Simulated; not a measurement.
# Atomic motion in the optical modes of GaSe

GaSe, trigonal, space group R3m (No. 160); a = 3.773 Å and c = 25.022 Å. Drawn is one of the zone-centre modes. The arrows give direction and relative size of each atom's displacement. Modes computed with r²SCAN by linear response, at the computed lattice constants.

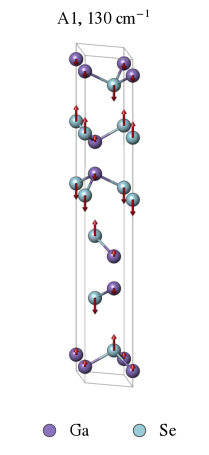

The A1 mode at 130 cm⁻¹: Se has 85 % of the kinetic energy.

Cost of the run (DFPT phonons, r2SCAN, GaSe, 4 atoms, k-mesh 9×9×9, cutoff 500 eV): 21 min of wall time on 8 threads of Arm Neoverse V2, shared host.
